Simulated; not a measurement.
# Cs (Im-3m): the volume at zero pressure

Aim: the volume at which the pressure of Cs (Im-3m) vanishes. The run doesn't test whether this is the element's stable form.

Program: an electronic-structure code. Level of theory: DFT PBEsol, scalar-relativistic, plane waves, PAW. These are calculated values, not measurements.

### 1 The system as given

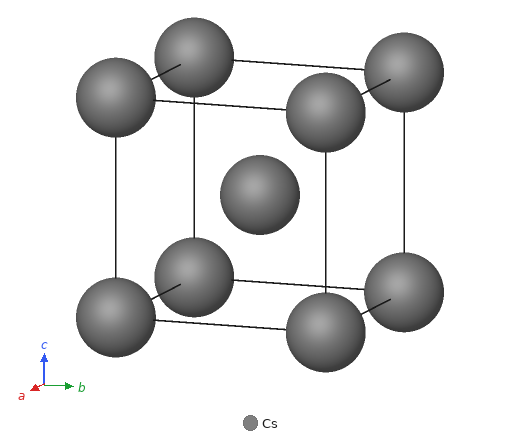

Start, viewed slightly off an axis; caesium grey. Atoms on the faces are drawn again on the opposite ones. The cell drawn here is the conventional one.

Structure file:

```
CELL_PARAMETERS angstrom
-3.03350 3.03350 3.03350
3.03350 -3.03350 3.03350
3.03350 3.03350 -3.03350
ATOMIC_POSITIONS crystal
Cs 0.00000 0.00000 0.00000
```

### 2 First run, at the start cell

File input.yaml:

```yaml
crystal:
  lattice:
    - [-3.0335, 3.0335, 3.0335]
    - [3.0335, -3.0335, 3.0335]
    - [3.0335, 3.0335, -3.0335]
  atoms:
    - { symbol: Cs, position: [0.0, 0.0, 0.0] }
basis:
  ecutwfc: 420
  ecutrho_ratio: 4
kpoints:
  mp_grid: { grid: [10, 10, 10] }
hamiltonian:
  xc: pbesol
scf:
  occupations: { method: gaussian, width: 0.05 }
output:
  forces: true
  stress: true
  eigenvalues: true
```

Started as:

```console
dft run input.yaml --threads 1 --pin off --max-ram 2560MiB --backend cpu --events-out ev --progress --plain --runs-dir out
```

Output, shortened:

```text
Warning: RAYON_NUM_THREADS=1 ignored (pool sized by the plan → 1); use --threads N
[...]
Pseudopotentials: kind: paw
Pseudopotential: Cs, paw, valence charge 9, recommended cutoff 420 eV (normal), Cs.paw
Functional definition: PBEsol
[...]
Crystal: 1 atoms, lattice volume = 111.659 Å³
Basis set: ecut = 420 eV, 2171 PW (Γ), exchange–correlation on 72×72×72 points (8 copies of the dense FFT grid, shifted against one another)
Bands: 9, of which v1, the nominal top of the filled ones, is band 5 counted from 1 (4 counted from 0)
Symmetry: 48 space group operations
Space group: Im-3m (ITA 229), of the structure as read, at distance tolerance 4.8e-5 Å
k-points: 47 of 1000
[...]
SCF iter   1: F=—  HF=-5585.790081 eV  |F-HF|=—  |Δ(HF+E_count)|=         —  Δρ=4.94e-4  dr2=2.56e-4  ethr=1.77e-3  ⟨swp⟩=6.0  Hψ=3581  notcnv=0
[...]
SCF iter   6: F=-5585.790487 eV  HF=-5585.790487 eV  |F-HF|=1.79e-9  |Δ(HF+E_count)|=   4.69e-8  Δρ=1.68e-6  dr2=2.76e-9  ethr=1.11e-9  ⟨swp⟩=5.8  Hψ=2184  notcnv=0
[...]
SCF converged after 6 iterations
Free energy (F): -5585.790487 eV
[...]
E sigma→0 (E₀):  -5585.788773 eV
Entropy (-TS):   -0.003428 eV (-3.428 meV/atom)
Fermi energy:    2.284278 eV
[...]
--- Forces (eV/Å), atoms counted from 1 ---
  atom   1  Cs     0.00000000    -0.00000000     0.00000000
[...]
--- Stress (GPa, compression-positive) ---
       -0.051680      -0.000000       0.000000
       -0.000000      -0.051680      -0.000000
       -0.000000      -0.000000      -0.051680
  P = ⅓ Tr σ = -0.0517 GPa (-0.517 kbar)
--- Band table (eV; the first three rows and the last of 47) ---
  k-point 0: bands = ["-21.5611", "-8.2717", "-8.2717", "-8.2717", "0.5584", "4.7890", "4.7890", "4.7890", "5.6840"]
[...]
```

Run time: 2.8 s. Hardware: 1 thread of Arm Neoverse V1, shared host; peak memory 0.35 GiB.

Read off: volume 111.659 Å³/atom, pressure -0.05 GPa, metallic.

### 3 Next volume, run 2

Edit input.yaml of step 2 so:

```diff
@@ -2,5 +2,5 @@
   lattice:
-    - [-3.0335, 3.0335, 3.0335]
-    - [3.0335, -3.0335, 3.0335]
-    - [3.0335, 3.0335, -3.0335]
+    - [-3.0294499284, 3.0294499284, 3.0294499284]
+    - [3.0294499284, -3.0294499284, 3.0294499284]
+    - [3.0294499284, 3.0294499284, -3.0294499284]
   atoms:
```

Started as:

```console
dft run input.yaml --threads 1 --pin off --max-ram 2560MiB --backend cpu --events-out ev --progress --plain --runs-dir out
```

Output, shortened:

```text
Warning: RAYON_NUM_THREADS=1 ignored (pool sized by the plan → 1); use --threads N
[...]
[... 3 set-up lines as earlier in the session ...]
[...]
Crystal: 1 atoms, lattice volume = 111.212 Å³
Basis set: ecut = 420 eV, 2171 PW (Γ), exchange–correlation on 72×72×72 points (8 copies of the dense FFT grid, shifted against one another)
Bands: 9, of which v1, the nominal top of the filled ones, is band 5 counted from 1 (4 counted from 0)
[... 2 set-up lines as earlier in the session ...]
k-points: 47 of 1000
[...]
SCF iter   1: F=—  HF=-5585.790213 eV  |F-HF|=—  |Δ(HF+E_count)|=         —  Δρ=4.98e-4  dr2=2.57e-4  ethr=1.77e-3  ⟨swp⟩=6.0  Hψ=3584  notcnv=0
[...]
SCF iter   6: F=-5585.790621 eV  HF=-5585.790621 eV  |F-HF|=1.54e-9  |Δ(HF+E_count)|=   3.88e-8  Δρ=1.59e-6  dr2=2.71e-9  ethr=1.11e-9  ⟨swp⟩=5.8  Hψ=2191  notcnv=0
[...]
SCF converged after 6 iterations
Free energy (F): -5585.790621 eV
[...]
E sigma→0 (E₀):  -5585.788908 eV
Entropy (-TS):   -0.003425 eV (-3.425 meV/atom)
Fermi energy:    2.301475 eV
[...]
--- Forces (eV/Å), atoms counted from 1 ---
  atom   1  Cs     0.00000000    -0.00000000    -0.00000000
[...]
--- Stress (GPa, compression-positive) ---
       -0.044383       0.000000       0.000000
       -0.000000      -0.044383      -0.000000
        0.000000      -0.000000      -0.044383
  P = ⅓ Tr σ = -0.0444 GPa (-0.444 kbar)
--- Band table (eV; the first three rows and the last of 47) ---
  k-point 0: bands = ["-21.5414", "-8.2514", "-8.2514", "-8.2514", "0.5716", "4.8086", "4.8086", "4.8086", "5.7067"]
[...]
```

Run time: 2.9 s. Hardware: 1 thread of Arm Neoverse V1, shared host; peak memory 0.35 GiB.

Read off: volume 111.212 Å³/atom, pressure -0.04 GPa, a metal on this mesh.

### 4 Next volume, run 3

Edit input.yaml of step 3 so:

```diff
@@ -2,5 +2,5 @@
   lattice:
-    - [-3.0294499284, 3.0294499284, 3.0294499284]
-    - [3.0294499284, -3.0294499284, 3.0294499284]
-    - [3.0294499284, 3.0294499284, -3.0294499284]
+    - [-3.0063803083, 3.0063803083, 3.0063803083]
+    - [3.0063803083, -3.0063803083, 3.0063803083]
+    - [3.0063803083, 3.0063803083, -3.0063803083]
   atoms:
```

Started as:

```console
dft run input.yaml --threads 1 --pin off --max-ram 2560MiB --backend cpu --events-out ev --progress --plain --runs-dir out
```

Output, shortened:

```text
Warning: RAYON_NUM_THREADS=1 ignored (pool sized by the plan → 1); use --threads N
[...]
[... 3 set-up lines as earlier in the session ...]
[...]
Crystal: 1 atoms, lattice volume = 108.691 Å³
Basis set: ecut = 420 eV, 2123 PW (Γ), exchange–correlation on 72×72×72 points (8 copies of the dense FFT grid, shifted against one another)
Bands: 9, of which v1, the nominal top of the filled ones, is band 5 counted from 1 (4 counted from 0)
[... 2 set-up lines as earlier in the session ...]
k-points: 47 of 1000
[...]
SCF iter   1: F=—  HF=-5585.790595 eV  |F-HF|=—  |Δ(HF+E_count)|=         —  Δρ=5.10e-4  dr2=2.61e-4  ethr=1.77e-3  ⟨swp⟩=6.0  Hψ=3579  notcnv=0
[...]
SCF iter   6: F=-5585.790983 eV  HF=-5585.790983 eV  |F-HF|=1.38e-9  |Δ(HF+E_count)|=   4.71e-8  Δρ=1.64e-6  dr2=2.30e-9  ethr=1.11e-9  ⟨swp⟩=5.8  Hψ=2135  notcnv=0
[...]
SCF converged after 6 iterations
Free energy (F): -5585.790983 eV
[...]
E sigma→0 (E₀):  -5585.789290 eV
Entropy (-TS):   -0.003385 eV (-3.385 meV/atom)
Fermi energy:    2.401137 eV
[...]
--- Forces (eV/Å), atoms counted from 1 ---
  atom   1  Cs     0.00000000    -0.00000000    -0.00000000
[...]
--- Stress (GPa, compression-positive) ---
       -0.000868       0.000000       0.000000
        0.000000      -0.000868       0.000000
       -0.000000      -0.000000      -0.000868
  P = ⅓ Tr σ = -0.0009 GPa (-0.009 kbar)
--- Band table (eV; the first three rows and the last of 47) ---
  k-point 0: bands = ["-21.4276", "-8.1334", "-8.1334", "-8.1334", "0.6482", "4.9225", "4.9225", "4.9225", "5.8384"]
[...]
```

Wall time 2.8 s (1 thread of Arm Neoverse V1, shared host); peak memory 0.35 GiB.

This gives: volume 108.691 Å³/atom, pressure 0.00 GPa, metallic.

### 5 The runs together

| run | functional | volume (Å³/atom) | pressure (GPa) | energy from the first of its functional (meV/atom) | k mesh |
| --- | --- | --- | --- | --- | --- |
| 1 | PBEsol | 111.659 | -0.05 | 0.0 | 10×10×10 |
| 2 | PBEsol | 111.212 | -0.04 | -0.1 | 10×10×10 |
| 3 | PBEsol | 108.691 | 0.00 | -0.5 | 10×10×10 |

### 6 Outcome

```
         quantity                                                                      value
           volume                                                            108.691 Å³/atom
         pressure                                                                   0.00 GPa
conventional cell  a = 6.013 Å, b = 6.013 Å, c = 6.013 Å, α = 90.00°, β = 90.00°, γ = 90.00°
  gap on the mesh                                                               none (metal)
```

The volume went from 111.66 to 108.69 Å³/atom (-2.7 %), where 0.00 GPa is left.
